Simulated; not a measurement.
**Cost against accuracy in the optics of HfO2**

How far do the settings move the optical read-outs of HfO2? The cell comes from an older database entry, whose edges can differ from later determinations, mostly by under a per cent.

Program: an electronic-structure code. Level of theory: DFT, PBE, plane-wave PAW, default files, scalar-relativistic, independent-particle optical response without local fields. Results are calculated unless marked as measured.

### 1. Starting point

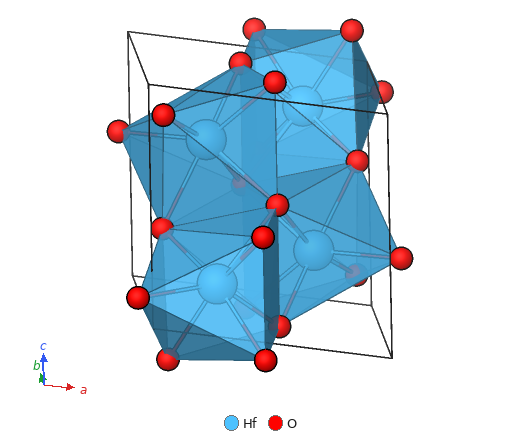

Start, viewed slightly off an axis; hafnium blue, oxygen red. Some periodic images of atoms are drawn too.

### 2. Spectrum

The spectrum is a sum over vertical transitions between filled and empty bands at the fixed density, so many empty bands are needed.

input.yaml reads:

```yaml
crystal:
  lattice:
    - [5.118, 0.0, 0.0]
    - [0.0, 5.1857, 0.0]
    - [-0.8586630598, 0.0, 5.2138671406]
  atoms:
    - { symbol: Hf, position: [0.2755, 0.4603, 0.708] }
    - { symbol: Hf, position: [0.7245, 0.9603, 0.792] }
    - { symbol: Hf, position: [0.7245, 0.5397, 0.292] }
    - { symbol: Hf, position: [0.2755, 0.0397, 0.208] }
    - { symbol: O, position: [0.0742, 0.1684, 0.8467] }
    - { symbol: O, position: [0.9258, 0.6684, 0.6533] }
    - { symbol: O, position: [0.9258, 0.8316, 0.1533] }
    - { symbol: O, position: [0.0742, 0.3316, 0.3467] }
    - { symbol: O, position: [0.4487, 0.7419, 0.9801] }
    - { symbol: O, position: [0.5513, 0.2419, 0.5199] }
    - { symbol: O, position: [0.5513, 0.2581, 0.0199] }
    - { symbol: O, position: [0.4487, 0.7581, 0.4801] }
kpoints:
  mp_grid: { grid: [5, 5, 5] }
scf:
  occupations: { method: fixed }
hamiltonian:
  xc: pbe
  pseudopotentials: { kind: paw }
output:
  optics:
    e_range: [0, 14]
    de: 0.05
    sigma: 0.15
    nscf_kmesh: { grid: [4, 4, 4] }
    bands: { spectra_wanted_up_to: 14 }
```

On the command line:

```sh
$ dft run input.yaml --threads 4 --pin off --max-ram 8192MiB --backend cpu --events-out ev --progress --plain --runs-dir out
```

Numbers of over 12 decimals in the logs are rounded to 6 here.

What it wrote:

```text
[...]
Crystal: 12 atoms, lattice volume = 138.378 Å³
Basis set: ecut = 420 eV, 2699 PW (Γ)
Bands: 92, of which v1, the nominal top of the filled ones, is band 76 counted from 1 (75 counted from 0)
[...]
Space group: P21/c (ITA 14), of the structure as read, at distance tolerance 5.2e-5 Å
k-points: 39 of 125
[...]
preconditioner: auto → Resta (q_TF=auto, 2.771 Å⁻¹)  ε∞=5.3  [insulator: Δε(μ)=4.219 eV  Ē_g=18.211 eV  n_scr=52 (ndim 8)  ℏωp=37.9 eV  f_vac=0.076  ε∞_Penn≈5.3]
[...]
SCF 1 converged in 12 iterations: F = -67446.631388 eV  dr2 = 6.18e-12
[...]
SCF converged after 12 iterations
Free energy (F): -67446.631388 eV
[...]
Fermi energy:    14.121274 eV
[...]
(head of the table of spectra)
# eps_inf(xx yy zz) = 5.143816 5.162306 4.868211
# eps_inf_bands = all
# eps_inf_summed_bands(xx yy zz) = 4.957857 4.982014 4.688829
# eps_inf_completed(xx yy zz) = 5.143816 5.162306 4.868211
# k_sum = mesh_cells
# eps2_relative_error = 0.0010
# eps_inf_relative_error = 0.0040
# f_sum_n_eff(xx yy zz) = 66.356512 66.763465 66.814410 of n_electrons = 152.000000
# f_sum_n_eff_momentum_only(xx yy zz) = 60.012576 60.345744 60.466058
# n_bands = 126
# n_bands_set_by = photon_energy
# valid_up_to_ev = 22.880484
# evaluated_top_ev = 85.600000
# all_electron_strengths = true
# band_completion = completed
# lanczos_steps = 9
# wanted_up_to_ev = 14.000000
# change_inside_cells = 0.0013 (estimated)
```

It took 2.2 min on 4 threads of Arm Neoverse V2, shared host; peak memory 2.9 GiB.

This step gave:

| Item | Value |
| --- | --- |
| electronic dielectric constant ε∞, mean over x, y and z (by symmetry where fewer were run) | 5.058 |
| absorption onset, first axis (α over 10⁴ cm⁻¹, or the direct gap if that lies higher) | 4.617 eV |
| main peak of Im epsilon, first axis | 7.311 eV |
| least direct gap on the mesh | 4.247 eV |
| bands summed | 126 |
| spectra valid up to | 22.88 eV |
| program's estimate of the k-sum error in Im epsilon | 0.1 % |
| electrons in the f-sum | 66.36 |

The Im ε has structure finer than the step of the table below, so its rows give means over 0.5 eV, whole bins alone (the curve runs from 0 to 14 eV). Peaks (eV: height): E ∥ x 5.90: 6.60, 7.30: 7.05, 9.80: 6.92; E ∥ y 7.60: 6.93, 9.05: 7.23; E ∥ z 9.65: 9.23.

The Im ε by photon energy; means over each step:

```tsv
photon energy (eV)	E ∥ x	E ∥ y	E ∥ z
3.5	0	0	0
4.0	2.1e-4	0.0550	1.4e-4
4.5	0.0803	0.657	0.0310
5.0	1.17	1.35	0.480
5.5	4.40	4.09	1.95
6.0	6.09	5.28	4.28
6.5	5.37	5.36	4.81
7.0	6.54	5.75	4.63
7.5	6.65	6.60	5.23
8.0	6.11	6.23	5.44
8.5	5.89	6.46	6.43
9.0	6.47	7.10	8.04
9.5	6.35	6.79	9.00
10.0	6.69	6.80	8.48
10.5	6.20	6.13	6.92
11.0	4.83	4.51	5.25
11.5	3.84	3.32	3.48
12.0	2.98	3.02	2.72
12.5	2.40	2.46	2.04
13.0	1.83	2.02	1.52
13.5	1.59	1.84	1.34
```

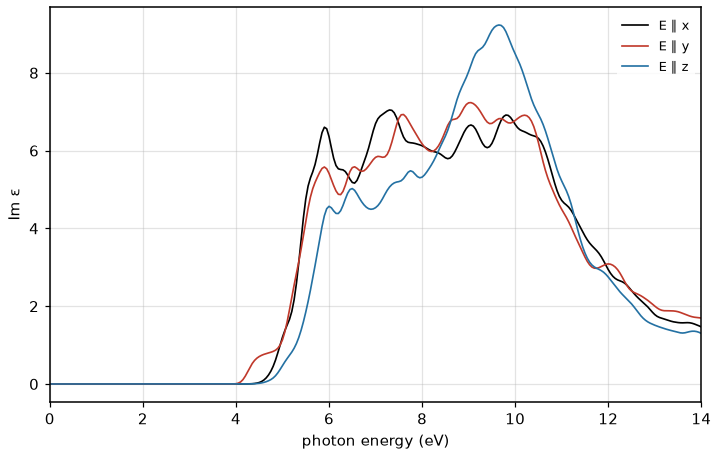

Im ε against photon energy.

### 3. Functional LDA

The cell stays as it is, so only the potential changes with the functional.

This step: DFT, LDA, plane-wave PAW, default files, scalar-relativistic, independent-particle optical response without local fields.

input.yaml, as its differences from that of step 2:

```diff
@@ -23,3 +23,3 @@
 hamiltonian:
-  xc: pbe
+  xc: lda
   pseudopotentials: { kind: paw }
```

What it wrote:

```text
[...]
Crystal: 12 atoms, lattice volume = 138.378 Å³
Basis set: ecut = 420 eV, 2699 PW (Γ)
Bands: 92, of which v1, the nominal top of the filled ones, is band 76 counted from 1 (75 counted from 0)
[...]
k-points: 39 of 125
[...]
SCF 1 converged in 13 iterations: F = -66372.527122 eV  dr2 = 8.86e-13
[...]
SCF converged after 13 iterations
Free energy (F): -66372.527122 eV
[...]
Fermi energy:    13.718578 eV
[...]
(head of the table of spectra)
# eps_inf(xx yy zz) = 5.328552 5.348689 5.027045
# eps_inf_bands = all
# eps_inf_summed_bands(xx yy zz) = 5.149587 5.175128 4.854488
# eps_inf_completed(xx yy zz) = 5.328552 5.348689 5.027045
# k_sum = mesh_cells
# eps2_relative_error = 0.0010
# eps_inf_relative_error = 0.0040
# f_sum_n_eff(xx yy zz) = 66.957079 67.352643 67.417676 of n_electrons = 152.000000
# f_sum_n_eff_momentum_only(xx yy zz) = 60.753002 61.060308 61.200261
# n_bands = 127
# n_bands_set_by = photon_energy
# valid_up_to_ev = 23.054126
# evaluated_top_ev = 85.900000
# all_electron_strengths = true
# band_completion = completed
# lanczos_steps = 9
# wanted_up_to_ev = 14.000000
# change_inside_cells = 0.0014 (estimated)
```

It took 2.3 min on 4 threads; peak memory 2.9 GiB.

This step gave:

| Quantity | Value |
| --- | --- |
| electronic dielectric constant ε∞, mean over x, y and z (by symmetry where fewer were run) | 5.235 |
| absorption onset, first axis (α over 10⁴ cm⁻¹, or the direct gap if that lies higher) | 4.427 eV |
| main peak of Im epsilon, first axis | 7.174 eV |
| least direct gap on the mesh | 4.059 eV |
| bands summed | 127 |
| spectra valid up to | 23.05 eV |
| electrons in the f-sum | 66.96 |

The Im ε, E ∥ x has structure finer than the step of the table below, so its rows give means over 0.5 eV, whole bins alone (the curve runs from 0 to 14 eV). Peaks (eV: height): base run 5.90: 6.60, 7.30: 7.05, 9.80: 6.92; functional LDA 5.75: 6.89, 7.15: 7.22, 9.75: 6.84.

The runs together, line E ∥ x. The Im ε, E ∥ x by photon energy; means over each step:

```tsv
photon energy (eV)	base run	functional LDA
3.5	0	0
4.0	2.1e-4	0.00342
4.5	0.0803	0.327
5.0	1.17	2.13
5.5	4.40	5.78
6.0	6.09	6.04
6.5	5.37	5.65
7.0	6.54	7.02
7.5	6.65	6.55
8.0	6.11	6.17
8.5	5.89	5.98
9.0	6.47	6.49
9.5	6.35	6.40
10.0	6.69	6.64
10.5	6.20	6.08
11.0	4.83	4.70
11.5	3.84	3.76
12.0	2.98	2.95
12.5	2.40	2.39
13.0	1.83	1.87
13.5	1.59	1.67
```

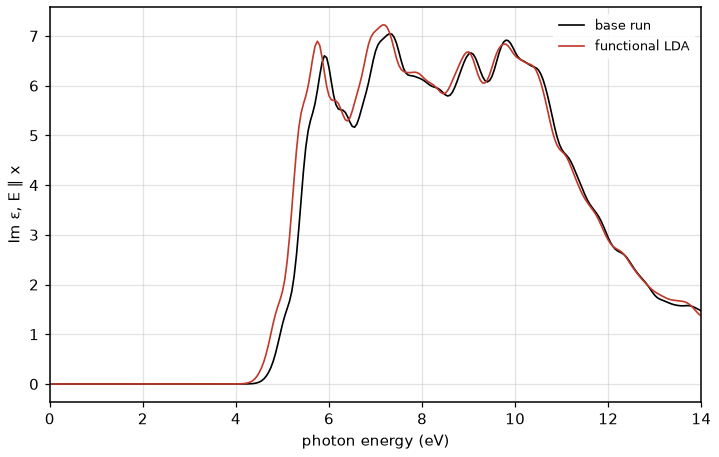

Im ε, E ∥ x, plotted against photon energy.

ε∞ goes from 5.06 to 5.23, the least direct gap goes from 4.25 to 4.06 eV, the onset goes from 4.62 to 4.43 eV and the main peak goes from 7.31 to 7.17 eV, at about the same cost.

### 4. Functional r2SCAN

r2SCAN is a meta-GGA; through the kinetic-energy density it tends to open gaps somewhat over a GGA.

This step: DFT, r2SCAN, plane-wave PAW, default files, scalar-relativistic, independent-particle optical response without local fields.

input.yaml, as its differences from that of step 3:

```diff
@@ -23,3 +23,3 @@
 hamiltonian:
-  xc: lda
+  xc: r2scan
   pseudopotentials: { kind: paw }
```

What it wrote:

```text
[...]
Crystal: 12 atoms, lattice volume = 138.378 Å³
Basis set: ecut = 500 eV, 3541 PW (Γ), exchange–correlation on 160×160×160 points (64 copies of the dense FFT grid, shifted against one another)
Bands: 92, of which v1, the nominal top of the filled ones, is band 76 counted from 1 (75 counted from 0)
[...]
k-points: 39 of 125
[...]
SCF 1 converged in 12 iterations: F = -67505.709969 eV  dr2 = 1.68e-12
[...]
SCF converged after 12 iterations
Free energy (F): -67505.709969 eV
[...]
Fermi energy:    13.733653 eV
[...]
(head of the table of spectra)
# eps_inf(xx yy zz) = 4.686481 4.701378 4.455678
# eps_inf_bands = all
# eps_inf_summed_bands(xx yy zz) = 4.500459 4.521221 4.276153
# eps_inf_completed(xx yy zz) = 4.686481 4.701378 4.455678
# k_sum = mesh_cells
# eps2_relative_error = 0.0010
# eps_inf_relative_error = 0.0040
# f_sum_n_eff(xx yy zz) = 68.439995 68.882495 68.932985 of n_electrons = 152.000000
# f_sum_n_eff_momentum_only(xx yy zz) = 57.480158 57.816336 57.929518
# n_bands = 126
# n_bands_set_by = photon_energy
# valid_up_to_ev = 23.986078
# evaluated_top_ev = 88.400000
# all_electron_strengths = true
# band_completion = completed
# lanczos_steps = 10
# wanted_up_to_ev = 14.000000
# change_inside_cells = 0.0014 (estimated)
```

Elapsed: 4 min, on 4 threads; peak memory 3.4 GiB; 12 min of CPU time.

This step gave:

```
electronic dielectric constant ε∞, mean over x, y and z (by symmetry where fewer were run) : 4.615
absorption onset, first axis (α over 10⁴ cm⁻¹, or the direct gap if that lies higher)      : 5.129 eV
main peak of Im epsilon, first axis                                                        : 10.42 eV
least direct gap on the mesh                                                               : 4.753 eV
bands summed                                                                               : 126
spectra valid up to                                                                        : 23.99 eV
electrons in the f-sum                                                                     : 68.44
```

The Im ε, E ∥ x has structure finer than the step of the table below, so its rows give means over 0.5 eV, whole bins alone (the curve runs from 0 to 14 eV). Peaks (eV: height): base run 5.90: 6.60, 7.30: 7.05, 9.80: 6.92; functional r2SCAN 6.45: 5.89, 7.90: 6.35, 10.40: 6.52.

The runs together, line E ∥ x. Im ε, E ∥ x against photon energy; means over each step:

```tsv
photon energy (eV)	base run	functional r2SCAN
4.0	2.1e-4	0
4.5	0.0803	1.7e-4
5.0	1.17	0.0631
5.5	4.40	0.951
6.0	6.09	3.62
6.5	5.37	5.46
7.0	6.54	4.83
7.5	6.65	5.75
8.0	6.11	6.10
8.5	5.89	5.62
9.0	6.47	5.41
9.5	6.35	5.95
10.0	6.69	5.89
10.5	6.20	6.33
11.0	4.83	6.00
11.5	3.84	4.92
12.0	2.98	3.93
12.5	2.40	3.08
13.0	1.83	2.44
13.5	1.59	1.91
```

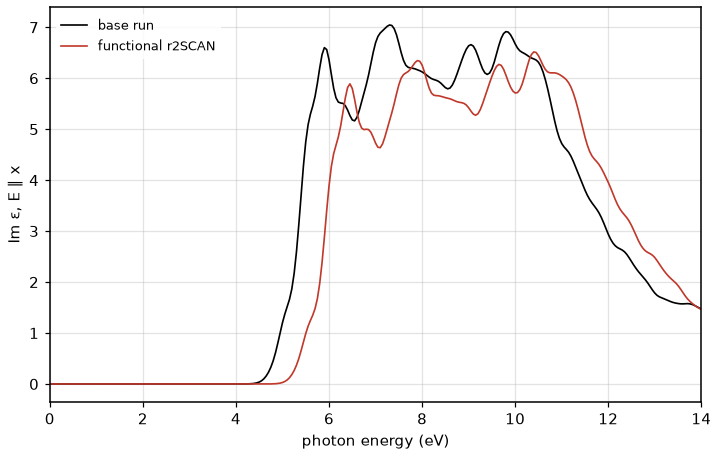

Im ε, E ∥ x, plotted against photon energy.

ε∞ goes from 5.06 to 4.61, the least direct gap goes from 4.25 to 4.75 eV, the onset goes from 4.62 to 5.13 eV and the main peak, at 7.31 eV before, now lies at 10.4 eV, at 1.8 times the base run's time.

### 5. Static response with local fields, r2SCAN

Perturbation theory gives the static response with local fields and the functional's kernel, and it needs no empty bands.

This step: DFT, r2SCAN, plane-wave PAW, default files, scalar-relativistic, static field response by perturbation theory with local fields.

input.yaml, as its differences from that of step 4:

```diff
@@ -25,8 +25,2 @@
   pseudopotentials: { kind: paw }
-output:
-  optics:
-    e_range: [0, 14]
-    de: 0.05
-    sigma: 0.15
-    nscf_kmesh: { grid: [4, 4, 4] }
-    bands: { spectra_wanted_up_to: 14 }
+dielectric: {}
```

What it wrote:

```text
[...]
Crystal: 12 atoms, lattice volume = 138.378 Å³
Basis set: ecut = 500 eV, 3541 PW (Γ), exchange–correlation on 160×160×160 points (64 copies of the dense FFT grid, shifted against one another)
Bands: 92, of which v1, the nominal top of the filled ones, is band 76 counted from 1 (75 counted from 0)
[...]
k-points: 63 of 125 (irreducible under 1 space group operation, time reversal used)
[...]
SCF 1 converged in 11 iterations: F = -67505.709969 eV  dr2 = 6.86e-12
[...]
DFPT response loops at Γ: preconditioner auto → none (the input reference at scf.mixing.eps_inf says where Resta's filter doesn't serve); β = 0.50; Broyden in place of MSR1
[...]
Bands: 77, of which v1, the nominal top of the filled ones, is band 76 counted from 1 (75 counted from 0)
k-points: 54 of 216
[...]
SCF 1 converged in 6 iterations: F = -67505.371836 eV  dr2 = 5.81e-9
[...]
SCF converged after 11 iterations
Free energy (F): -67505.709969 eV
[...]
Fermi energy:    13.733653 eV
[...]
ε∞ (high-frequency dielectric tensor):
[...]
solved inside a basis spanned on kpoints, on 6×6×6 k-points, taken by the longest dipole's decay: ε∞ is read to err by 1.7e-2, Z* by 1.5e-1 e (field_mesh: kpoints solves on kpoints); Z* is corrected for what the basis lacks
```

Run time: 7.6 min. Hardware: 4 threads; peak memory 4.8 GiB.

Read-outs, printed or worked out from the files:

* electronic dielectric constant ε∞, mean over x, y and z (by symmetry where fewer were run): 4.537

ε∞ with local fields:

```
4.60 0.00 0.13
0.00 4.64 0.00
0.13 0.00 4.38
```

Diagonal elements. Born, by row:

```tsv
atom	Z*xx (e)	Z*yy (e)	Z*zz (e)
Hf1	5.276	5.322	4.851
Hf2	5.276	5.322	4.851
Hf3	5.276	5.322	4.851
Hf4	5.276	5.322	4.851
O5	-2.898	-2.59	-2.294
O6	-2.898	-2.59	-2.294
O7	-2.898	-2.59	-2.294
O8	-2.898	-2.59	-2.294
O9	-2.378	-2.732	-2.557
O10	-2.378	-2.732	-2.557
O11	-2.378	-2.732	-2.557
O12	-2.378	-2.732	-2.557
```

The principal values of the ε∞ with local fields are 4.32, 4.64 and 4.66.

### 6. Cost and result

Missteps, static runs and runs along another axis are left out of this table.

Times are for 4 threads of Arm Neoverse V2, shared host. Results by setting:

```tsv
no.	run	main peak of Im epsilon, first axis (eV)	electronic dielectric constant ε∞, mean over x, y and z (by symmetry where fewer were run)	least direct gap on the mesh (eV)	absorption onset, first axis (α over 10⁴ cm⁻¹, or the direct gap if that lies higher) (eV)	time	memory (GiB)
1	spectrum	7.311	5.058	4.247	4.617	2.2 min	2.9
2	functional LDA	7.174	5.235	4.059	4.427	2.3 min	2.9
3	functional r2SCAN	10.42	4.615	4.753	5.129	4 min	3.4
```

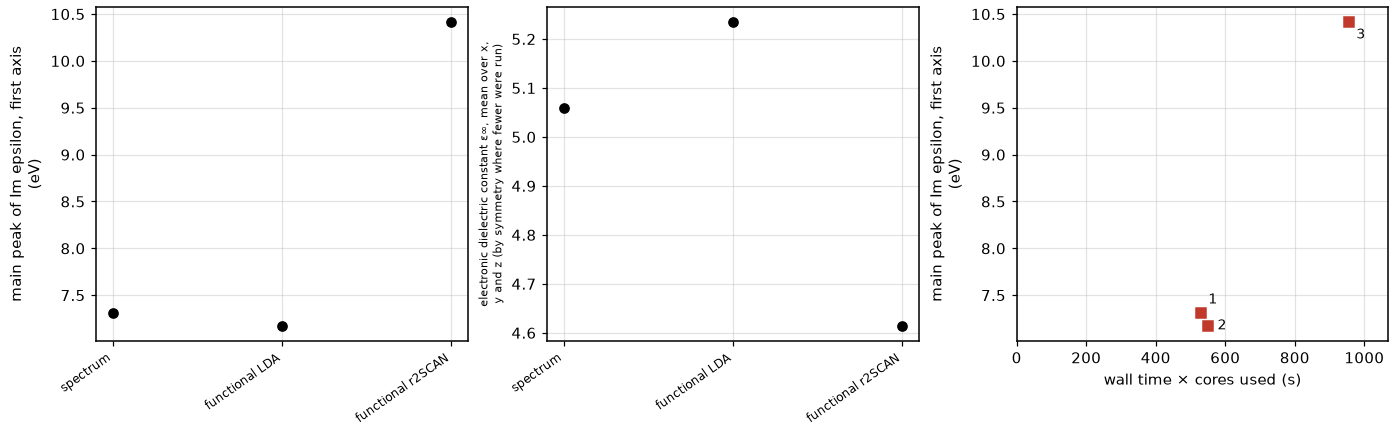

The series as plots; the last panel sets the first result against cost, with the runs numbered as in the table.

### 7. What came out

* electronic dielectric constant ε∞, mean over x, y and z (by symmetry where fewer were run) (independent particles): 5.06
* absorption onset, first axis (α over 10⁴ cm⁻¹, or the direct gap if that lies higher): 4.62 eV
* main peak of Im epsilon, first axis: 7.31 eV
* electronic dielectric constant ε∞, mean over x, y and z (by symmetry where fewer were run) (static response with local fields, r2SCAN): 4.54

In words: ε∞ moves most in “functional r2SCAN” (-9 %) and “functional LDA” (+3 %). The absorption coefficient passes 10⁴ cm⁻¹ at 4.62 eV, in the ultraviolet, so the visible is passed. In the base spectrum excitons and phonon-assisted transitions are missing, and so are local fields; PBE gaps are as a rule too small, which pulls the onset down and ε∞ up. In the base run ε includes the program's bounded estimate of what the bands above those summed add. Spin-orbit coupling is left out although heavy atoms are present.

[Logs are printed without paths, hosts, clocks, repeated set-up lines and the standing remarks that a program may print on its own settings, such as how far it seeks lower states.]

[Hosts, paths, dates, database ids (printed as entryN), source tags and the programs' standing remarks are cut or masked in the printed files.]
